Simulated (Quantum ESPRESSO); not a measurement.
# AlAs under uniaxial strain along [100]

How do the gap, the valleys and the masses of AlAs change under stress along [100]? The cell was relaxed beforehand at this level; its volume lies 3.6 % over that of the starting entry.

Main program and level: Quantum ESPRESSO 7.5; DFT PBE, spin-orbit coupling, plane waves, PseudoDojo fully relativistic norm-conserving pseudopotentials, table fr-pbe-0.4-standard.

### Step 1. Set-up

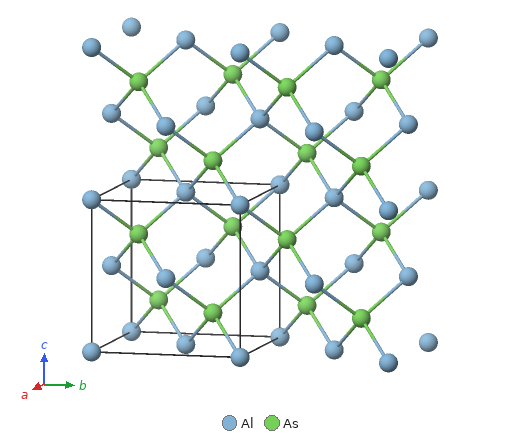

The starting structure, seen slightly off an axis (aluminium light blue, arsenic green). 1×2×2 cells are drawn. This picture shows the conventional cell, with its axes. Bonds to atoms that aren't drawn are left out. Some periodic images of atoms are drawn too.

As a file:

```cif
data_structure
_symmetry_space_group_name_H-M 'F-43m'
_symmetry_Int_Tables_number 216
_cell_length_a 5.7284
_cell_length_b 5.7284
_cell_length_c 5.7284
_cell_angle_alpha 90.000
_cell_angle_beta 90.000
_cell_angle_gamma 90.000
_cell_volume 187.97
loop_
_atom_site_label
_atom_site_type_symbol
_atom_site_symmetry_multiplicity
_atom_site_Wyckoff_symbol
_atom_site_fract_x
_atom_site_fract_y
_atom_site_fract_z
_atom_site_occupancy
Al1 Al 4 a 0.00000 0.00000 0.00000 1
As1 As 4 c 0.25000 0.25000 0.25000 1
```

### Step 2. Ground state

The ground state of the cell from which the strained cells are made.

File scf.in:

```
&CONTROL
  calculation = 'scf'
  prefix      = 'x'
  outdir      = './tmp'
  pseudo_dir  = './pseudo'
  tprnfor     = .true.
  tstress     = .true.
/
&SYSTEM
  ibrav       = 0
  nat         = 2
  ntyp        = 2
  ecutwfc     = 84.0
  occupations = 'fixed'
  nbnd        = 22
  noncolin    = .true.
  lspinorb    = .true.
/
&ELECTRONS
  conv_thr         = 1.0d-12
  mixing_beta      = 0.7
  electron_maxstep = 100
/
ATOMIC_SPECIES
 Al     26.9815  Al.upf
 As     74.9216  As.upf
CELL_PARAMETERS angstrom
     0.000000000    2.864175690    2.864175690
     2.864175690    0.000000000    2.864175690
     2.864175690    2.864175690    0.000000000
ATOMIC_POSITIONS crystal
 Al     0.000000000   0.000000000   0.000000000
 As     0.750000000   0.750000000   0.750000000
K_POINTS automatic
 6 6 6 0 0 0
```

The run is started by

```sh
$ OMP_NUM_THREADS=1 mpirun -n 4 pw.x -nk 4 -in scf.in > scf.out
```

Output:

```text
Program PWSCF v.7.5

     This program is part of the open-source Quantum ESPRESSO suite
     for quantum simulation of materials; please cite
         "P. Giannozzi et al., J. Phys.:Condens. Matter 21 395502 (2009);
         "P. Giannozzi et al., J. Phys.:Condens. Matter 29 465901 (2017);
         "P. Giannozzi et al., J. Chem. Phys. 152 154105 (2020);
     in publications or presentations arising from this work. More details at

     Message from routine setup:
[...]
Total force =     0.000000     Total SCF correction =     0.000000

     Computing stress (Cartesian axis) and pressure

          total   stress  (Ry/bohr**3)                   (kbar)     P=        0.27
[...]
0.00000000   0.00000182   0.00000000            0.00        0.27        0.00
   0.00000000   0.00000000   0.00000182            0.00        0.00        0.27

     Writing all to output data dir ./tmp/x.save/ :
     XML data file, charge density, pseudopotentials, collected wavefunctions

   JOB DONE.
[key lines of the parts left out:]
!    total energy              =    -216.78918886 Ry
convergence has been achieved in  11 iterations
```

Run time: 16 s. Hardware: 4 MPI ranks of Arm Neoverse V2, shared host; peak memory 0.16 GiB.

This step gave:

```yaml
free_energy: -2949.5672 eV
energy_per_atom: -1474.7836 eV
volume_per_atom: 23.50 Å³
pressure: 0.02700 GPa
gap_on_the_ground_state_mesh: 1.398 eV
```

At this level the gap is 1.40 eV on the k-mesh of the self-consistent run, which can miss the band edges.

### Step 3. Cell, strain +0 %

The unstrained member of the series.

scf.in: that of step 2 with these lines changed.

```diff
@@ -13,4 +13,5 @@
   ecutwfc     = 84.0
-  occupations = 'fixed'
-  nbnd        = 22
+  occupations = 'smearing'
+  smearing    = 'gaussian'
+  degauss     = 0.001
   noncolin    = .true.
@@ -19,3 +20,3 @@
 &ELECTRONS
-  conv_thr         = 1.0d-12
+  conv_thr         = 1.0d-10
   mixing_beta      = 0.7
@@ -27,5 +28,5 @@
 CELL_PARAMETERS angstrom
-     0.000000000    2.864175690    2.864175690
-     2.864175690    0.000000000    2.864175690
-     2.864175690    2.864175690    0.000000000
+     0.000000000    2.864462108    2.864557580
+     2.864175690    0.000000000    2.864557580
+     2.864175690    2.864462108    0.000000000
 ATOMIC_POSITIONS crystal
```

Output:

```text
[banner, memory and clock lines left out]
Program PWSCF v.7.5

     Message from routine setup:
     using ibrav=0 with symmetry is DISCOURAGED, use correct ibrav instead

     G-vector sticks info

     bravais-lattice index     =            0
     lattice parameter (alat)  =       7.6553  a.u.
     unit-cell volume          =     317.1954 (a.u.)^3
     number of atoms/cell      =            2
     number of atomic types    =            2
[...]
Total force =     0.000000     Total SCF correction =     0.000000

     Computing stress (Cartesian axis) and pressure

          total   stress  (Ry/bohr**3)                   (kbar)     P=        0.11
   0.00000102   0.00000000   0.00000000            0.15        0.00        0.00
   0.00000000   0.00000064  -0.00000000            0.00        0.09       -0.00
   0.00000000  -0.00000000   0.00000051            0.00       -0.00        0.08

     XML data file, charge density, pseudopotentials, collected wavefunctions
[key lines of the parts left out:]
!    total energy              =    -216.78918898 Ry
the Fermi energy is     6.4664 ev
convergence has been achieved in   9 iterations
```

It took 47 s on 4 MPI ranks; peak memory 0.18 GiB; 3.1 min of CPU time.

The pressure is 0.01 GPa.

The run ends at a pressure of 0.01 GPa.

### Step 4. Band edges, strain +0 %

The curvature is taken from levels at small steps around each extremum, in 13 directions and at two step lengths.

File bands.in:

```
&CONTROL
  verbosity = 'high'
  calculation = 'bands'
  prefix      = 'x'
  outdir      = './tmp'
  pseudo_dir  = './pseudo'
/
&SYSTEM
  nbnd = 34
  ibrav       = 0
  nat         = 2
  ntyp        = 2
  ecutwfc     = 84.0
  occupations = 'smearing'
  smearing    = 'gaussian'
  degauss     = 0.001
  noncolin    = .true.
  lspinorb    = .true.
/
&ELECTRONS
  diago_full_acc = .true.
  diago_thr_init = 1.0d-9
  conv_thr         = 1.0d-10
  mixing_beta      = 0.7
  electron_maxstep = 100
/
ATOMIC_SPECIES
 Al     26.9815  Al.upf
 As     74.9216  As.upf
CELL_PARAMETERS angstrom
     0.000000000    2.864462108    2.864557580
     2.864175690    0.000000000    2.864557580
     2.864175690    2.864462108    0.000000000
ATOMIC_POSITIONS crystal
 Al     0.000000000   0.000000000   0.000000000
 As     0.750000000   0.750000000   0.750000000
K_POINTS crystal
 212
   0.000000000 -0.500000000 -0.500000000 1
   0.000000000 -0.481766091 -0.481766091 1
   0.018235732 -0.500000000 -0.481764268 1
   0.018236340 -0.481763660 -0.500000000 1
   0.012894610 -0.487106679 -0.474212070 1
  -0.012894610 -0.487106679 -0.500001289 1
   0.012895040 -0.474211640 -0.487106679 1
  -0.012895040 -0.500001719 -0.487106679 1
      [... 204 more points cut here ...]
```

The run is started by

```sh
$ OMP_NUM_THREADS=1 mpirun -n 4 pw.x -nk 4 -in bands.in > bands.out
```

Output:

```text
[banner, memory and clock lines left out]
Program PWSCF v.7.5

     Atomic positions and unit cell read from directory:
     ./tmp/x.save/

     Message from routine setup:
     using ibrav=0 with symmetry is DISCOURAGED, use correct ibrav instead

     G-vector sticks info

     bravais-lattice index     =            0
     lattice parameter (alat)  =       7.6553  a.u.
     unit-cell volume          =     317.1954 (a.u.)^3
     number of atoms/cell      =            2
     number of atomic types    =            2
     number of electrons       =        18.00
[...]
k =-0.6814-0.0000-0.0000 (  4120 PWs)   bands (ev):

[...]
18.9331  18.9331

          k =-0.7072 0.0258-0.0000 (  4134 PWs)   bands (ev):

[...]
19.2053  19.2083

          k =-0.7072 0.0000 0.0258 (  4134 PWs)   bands (ev):

[...]
19.2054  19.2081

     [... levels at further points cut ...]
          k = 0.0112-0.0112-0.0112 (  4111 PWs)   bands (ev):

[...]
6.2121   6.2121   7.9186   7.9186  10.3316  10.3316  10.3635  10.3635
    10.3658  10.3662  14.8311  14.8311  15.0707  15.0715  15.0730  15.0738
    17.4318  17.4319

     XML data file, pseudopotentials, collected wavefunctions
```

Wall time 3.2 min (4 MPI ranks); peak memory 0.09 GiB; 13 min of CPU time.

Principal masses from central differences at 0.008 and 0.03 1/Å; none where several bands meet, where no mass tensor could be fitted or where the gap at the point is too small for a parabola; 0.04 and 0.08 1/Å away from Γ, extrapolated to zero step, since the plane-wave count jumps with k; further search points (duplicates, points on the flank of a listed extremum, points without a mass tensor) are left out. Band extrema:

| band | point | k1 | k2 | k3 | valleys in the zone | degeneracy | E - E_VBM (eV) | direct gap there (eV) | m1 (m_e) | m2 (m_e) | m3 (m_e) | DOS mass of one valley (m_e) | conductivity mass (m_e) | non-parabolicity (1/eV) |
| --- | --- | --- | --- | --- | --- | --- | --- | --- | --- | --- | --- | --- | --- | --- |
| conduction | (0,-0.5,-0.5) | 0 | -0.5 | -0.5 | 3 | 2 | 1.398 | 3.528 | 0.243 | 0.243 | 0.896 | 0.375 | 0.321 | - |
| valence | Γ | 0 | 0 | 0 | 1 | 4 | 0 | 1.671 | - | - | - | - | - | - |

The gap is 1.398 eV.

### Step 5. Cell, strain -0.5 %

The strain along the axis is imposed. The two axes across it are adjusted in a few runs until their stresses vanish, with the ions relaxed where symmetry leaves them free; the last run is shown.

The cell differs from the one that the last finished run ended in (α 60.0 → 60.2°; other edges change by under 0.2 %).

scf.in: that of step 3 with these lines changed.

```diff
@@ -28,5 +28,5 @@
 CELL_PARAMETERS angstrom
-     0.000000000    2.864462108    2.864557580
-     2.864175690    0.000000000    2.864557580
-     2.864175690    2.864462108    0.000000000
+     0.000000000    2.869158610    2.869512449
+     2.849854812    0.000000000    2.869512449
+     2.849854812    2.869158610    0.000000000
 ATOMIC_POSITIONS crystal
```

The run is started by

```sh
$ OMP_NUM_THREADS=1 mpirun -n 4 pw.x -nk 4 -in scf.in > scf.out
```

Output:

```text
[banner, memory and clock lines left out]
Program PWSCF v.7.5

     Message from routine setup:
     using ibrav=0 with symmetry is DISCOURAGED, use correct ibrav instead

     G-vector sticks info

     bravais-lattice index     =            0
     lattice parameter (alat)  =       7.6682  a.u.
     unit-cell volume          =     316.6737 (a.u.)^3
     number of atoms/cell      =            2
     number of atomic types    =            2
[...]
Total force =     0.000000     Total SCF correction =     0.000000

     Computing stress (Cartesian axis) and pressure

          total   stress  (Ry/bohr**3)                   (kbar)     P=        1.21
   0.00002511  -0.00000000   0.00000000            3.69       -0.00        0.00
   0.00000000   0.00000002   0.00000000            0.00        0.00        0.00
  -0.00000000  -0.00000000  -0.00000046           -0.00       -0.00       -0.07

     XML data file, charge density, pseudopotentials, collected wavefunctions
[key lines of the parts left out:]
!    total energy              =    -216.78916814 Ry
the Fermi energy is     6.5116 ev
convergence has been achieved in   9 iterations
```

It took 46 s on 4 MPI ranks; peak memory 0.18 GiB.

With a free strain of +0.17 % and +0.19 %, built into this cell, the stress on the free axes is gone.

### Step 6. Band edges, strain -0.5 %

File bands.in:

```
&CONTROL
  verbosity = 'high'
  calculation = 'bands'
  prefix      = 'x'
  outdir      = './tmp'
  pseudo_dir  = './pseudo'
/
&SYSTEM
  nbnd = 34
  ibrav       = 0
  nat         = 2
  ntyp        = 2
  ecutwfc     = 84.0
  occupations = 'smearing'
  smearing    = 'gaussian'
  degauss     = 0.001
  noncolin    = .true.
  lspinorb    = .true.
/
&ELECTRONS
  diago_full_acc = .true.
  diago_thr_init = 1.0d-9
  conv_thr         = 1.0d-10
  mixing_beta      = 0.7
  electron_maxstep = 100
/
ATOMIC_SPECIES
 Al     26.9815  Al.upf
 As     74.9216  As.upf
CELL_PARAMETERS angstrom
     0.000000000    2.869158610    2.869512449
     2.849854812    0.000000000    2.869512449
     2.849854812    2.869158610    0.000000000
ATOMIC_POSITIONS crystal
 Al     0.000000000   0.000000000   0.000000000
 As     0.750000000   0.750000000   0.750000000
K_POINTS crystal
 212
   0.000000000  0.500000000  0.500000000 1
   0.000000000  0.518142739  0.518142739 1
   0.018265631  0.500000000  0.518265631 1
   0.018267884  0.518267884  0.500000000 1
   0.012915752  0.512828854  0.525744605 1
  -0.012915752  0.512828854  0.499913102 1
   0.012917344  0.525746198  0.512828854 1
  -0.012917344  0.499911510  0.512828854 1
      [... 204 more points cut here ...]
```

The run is started by

```sh
$ OMP_NUM_THREADS=1 mpirun -n 4 pw.x -nk 4 -in bands.in > bands.out
```

Output:

```text
[banner, memory and clock lines left out]
Program PWSCF v.7.5

     Atomic positions and unit cell read from directory:
     ./tmp/x.save/

     Message from routine setup:
     using ibrav=0 with symmetry is DISCOURAGED, use correct ibrav instead

     G-vector sticks info

     bravais-lattice index     =            0
     lattice parameter (alat)  =       7.6682  a.u.
     unit-cell volume          =     316.6737 (a.u.)^3
     number of atoms/cell      =            2
     number of atomic types    =            2
     number of electrons       =        18.00
[...]
k = 0.7378-0.0000 0.0000 (  4140 PWs)   bands (ev):

[...]
18.9377  18.9377

          k = 0.7119 0.0258-0.0000 (  4124 PWs)   bands (ev):

[...]
19.2262  19.2295

          k = 0.7119-0.0000 0.0258 (  4124 PWs)   bands (ev):

[...]
19.2252  19.2285

     [... levels at further points cut ...]
          k = 0.0112-0.0112-0.0112 (  4095 PWs)   bands (ev):

[...]
6.2344   6.2349   7.9484   7.9484  10.3505  10.3519  10.3816  10.3828
    10.3896  10.3899  14.8574  14.8574  15.0325  15.0333  15.1525  15.1534
    17.4129  17.4143

     XML data file, pseudopotentials, collected wavefunctions
```

Elapsed: 3.2 min, on 4 MPI ranks; peak memory 0.1 GiB.

Principal masses from central differences at 0.008 and 0.03 1/Å; none where several bands meet, where no mass tensor could be fitted or where the gap at the point is too small for a parabola; 0.04 and 0.08 1/Å away from Γ, extrapolated to zero step, since the plane-wave count jumps with k; further search points (duplicates, points on the flank of a listed extremum, points without a mass tensor) are left out; none for the valence maximum, since another band lies close below it and the curvature changes within a few kT or between the two step lengths. Band extrema:

| band | point | k1 | k2 | k3 | valleys in the zone | degeneracy | E - E_VBM (eV) | direct gap there (eV) | m1 (m_e) | m2 (m_e) | m3 (m_e) | DOS mass of one valley (m_e) | conductivity mass (m_e) | non-parabolicity (1/eV) |
| --- | --- | --- | --- | --- | --- | --- | --- | --- | --- | --- | --- | --- | --- | --- |
| conduction | (0,0.5,0.5) | 0 | 0.5 | 0.5 | 1 | 2 | 1.363 | 3.538 | 0.245 | 0.245 | 0.902 | 0.379 | 0.324 | - |
| conduction | (0.5,0,0.5) | 0.5 | 0 | 0.5 | 2 | 2 | 1.394 | 3.525 | 0.241 | 0.242 | 0.89 | 0.373 | 0.319 | - |
| valence | Γ | 0 | 0 | 0 | 1 | 2 | 0 | 1.671 | - | - | - | - | - | - |

The gap is 1.363 eV, -35 meV against the first member of the series.

### Step 7. Cell, strain +0.5 %

The cell differs from the one that the last finished run ended in (a 4.058 → 4.045 Å, b 4.044 → 4.058 Å, c 4.044 → 4.058 Å, α 60.2 → 59.8°, β 59.9 → 60.1°, γ 59.9 → 60.1°).

scf.in: that of step 5 with these lines changed.

```diff
@@ -28,5 +28,5 @@
 CELL_PARAMETERS angstrom
-     0.000000000    2.869158610    2.869512449
-     2.849854812    0.000000000    2.869512449
-     2.849854812    2.869158610    0.000000000
+     0.000000000    2.860347829    2.859760563
+     2.878496568    0.000000000    2.859760563
+     2.878496568    2.860347829    0.000000000
 ATOMIC_POSITIONS crystal
```

The run is started by

```sh
$ OMP_NUM_THREADS=1 mpirun -n 4 pw.x -nk 4 -in scf.in > scf.out
```

Output:

```text
[banner, memory and clock lines left out]
Program PWSCF v.7.5

     Message from routine setup:
     using ibrav=0 with symmetry is DISCOURAGED, use correct ibrav instead

     G-vector sticks info

     bravais-lattice index     =            0
     lattice parameter (alat)  =       7.6434  a.u.
     unit-cell volume          =     317.7904 (a.u.)^3
     number of atoms/cell      =            2
     number of atomic types    =            2
[...]
Total force =     0.000000     Total SCF correction =     0.000000

     Computing stress (Cartesian axis) and pressure

          total   stress  (Ry/bohr**3)                   (kbar)     P=       -1.16
  -0.00002427  -0.00000000   0.00000000           -3.57       -0.00        0.00
   0.00000000  -0.00000005  -0.00000000            0.00       -0.01       -0.00
  -0.00000000  -0.00000000   0.00000070           -0.00       -0.00        0.10

     XML data file, charge density, pseudopotentials, collected wavefunctions
[key lines of the parts left out:]
!    total energy              =    -216.78917067 Ry
the Fermi energy is     6.4466 ev
convergence has been achieved in   9 iterations
```

Run time: 47 s. Hardware: 4 MPI ranks; peak memory 0.18 GiB; 3.1 min of CPU time.

With a free strain of -0.13 % and -0.15 %, built into this cell, the stress on the free axes is gone.

### Step 8. Band edges, strain +0.5 %

File bands.in:

```
&CONTROL
  verbosity = 'high'
  calculation = 'bands'
  prefix      = 'x'
  outdir      = './tmp'
  pseudo_dir  = './pseudo'
/
&SYSTEM
  nbnd = 34
  ibrav       = 0
  nat         = 2
  ntyp        = 2
  ecutwfc     = 84.0
  occupations = 'smearing'
  smearing    = 'gaussian'
  degauss     = 0.001
  noncolin    = .true.
  lspinorb    = .true.
/
&ELECTRONS
  diago_full_acc = .true.
  diago_thr_init = 1.0d-9
  conv_thr         = 1.0d-10
  mixing_beta      = 0.7
  electron_maxstep = 100
/
ATOMIC_SPECIES
 Al     26.9815  Al.upf
 As     74.9216  As.upf
CELL_PARAMETERS angstrom
     0.000000000    2.860347829    2.859760563
     2.878496568    0.000000000    2.859760563
     2.878496568    2.860347829    0.000000000
ATOMIC_POSITIONS crystal
 Al     0.000000000   0.000000000   0.000000000
 As     0.750000000   0.750000000   0.750000000
K_POINTS crystal
 212
   0.000000000  0.500000000  0.500000000 1
   0.000000000  0.518325078  0.518325078 1
   0.018209540  0.500000000  0.518209540 1
   0.018205801  0.518205801  0.500000000 1
   0.012876089  0.512957787  0.525833876 1
  -0.012876089  0.512957787  0.500081698 1
   0.012873445  0.525831233  0.512957787 1
  -0.012873445  0.500084342  0.512957787 1
      [... 204 more points cut here ...]
```

The run is started by

```sh
$ OMP_NUM_THREADS=1 mpirun -n 4 pw.x -nk 4 -in bands.in > bands.out
```

Output:

```text
[banner, memory and clock lines left out]
Program PWSCF v.7.5

     Atomic positions and unit cell read from directory:
     ./tmp/x.save/

     Message from routine setup:
     using ibrav=0 with symmetry is DISCOURAGED, use correct ibrav instead

     G-vector sticks info

     bravais-lattice index     =            0
     lattice parameter (alat)  =       7.6434  a.u.
     unit-cell volume          =     317.7904 (a.u.)^3
     number of atoms/cell      =            2
     number of atomic types    =            2
     number of electrons       =        18.00
[...]
k = 0.7283 0.0000-0.0000 (  4132 PWs)   bands (ev):

[...]
18.9251  18.9252

          k = 0.7026 0.0257 0.0000 (  4140 PWs)   bands (ev):

[...]
19.1628  19.1672

          k = 0.7026 0.0000 0.0257 (  4140 PWs)   bands (ev):

[...]
19.1618  19.1660

     [... levels at further points cut ...]
          k = 0.0111-0.0111-0.0111 (  4127 PWs)   bands (ev):

[...]
6.1959   6.1961   7.8840   7.8840  10.3072  10.3083  10.3376  10.3379
    10.3461  10.3470  14.8011  14.8011  14.9904  14.9913  15.1052  15.1060
    17.3302  17.3312

     XML data file, pseudopotentials, collected wavefunctions
```

Elapsed: 3.1 min, on 4 MPI ranks; peak memory 0.1 GiB.

Principal masses from central differences at 0.008 and 0.03 1/Å; none where several bands meet, where no mass tensor could be fitted or where the gap at the point is too small for a parabola; 0.04 and 0.08 1/Å away from Γ, extrapolated to zero step, since the plane-wave count jumps with k; none for the valence maximum, since another band lies close below it and the curvature changes within a few kT or between the two step lengths. Band extrema:

| band | point | k1 | k2 | k3 | valleys in the zone | degeneracy | E - E_VBM (eV) | direct gap there (eV) | m1 (m_e) | m2 (m_e) | m3 (m_e) | DOS mass of one valley (m_e) | conductivity mass (m_e) | non-parabolicity (1/eV) |
| --- | --- | --- | --- | --- | --- | --- | --- | --- | --- | --- | --- | --- | --- | --- |
| conduction | (0,0.5,0.5) | 0 | 0.5 | 0.5 | 1 | 2 | 1.411 | 3.519 | 0.241 | 0.241 | 0.891 | 0.373 | 0.318 | - |
| conduction | (0.5,0,0.5) | 0.5 | 0 | 0.5 | 1 | 2 | 1.381 | 3.531 | 0.244 | 0.245 | 0.902 | 0.378 | 0.323 | - |
| conduction | (0.5,0.5,0) | 0.5 | 0.5 | 0 | 1 | 2 | 1.381 | 3.531 | 0.244 | 0.245 | 0.903 | 0.378 | 0.323 | - |
| valence | Γ | 0 | 0 | 0 | 1 | 2 | 0 | 1.645 | - | - | - | - | - | - |

The gap is 1.381 eV, -17 meV against the first member of the series.

[end of part 1 of 3]

[Launcher and loader lines and one remark on files are left out of these logs.]

[Logs are printed without paths, hosts, clocks, repeated set-up lines and the standing remarks that a program may print on its own settings, such as how far it seeks lower states.]

[Hosts, paths, dates, database ids (printed as entryN), source tags and the programs' standing remarks are cut or masked in the printed files.]
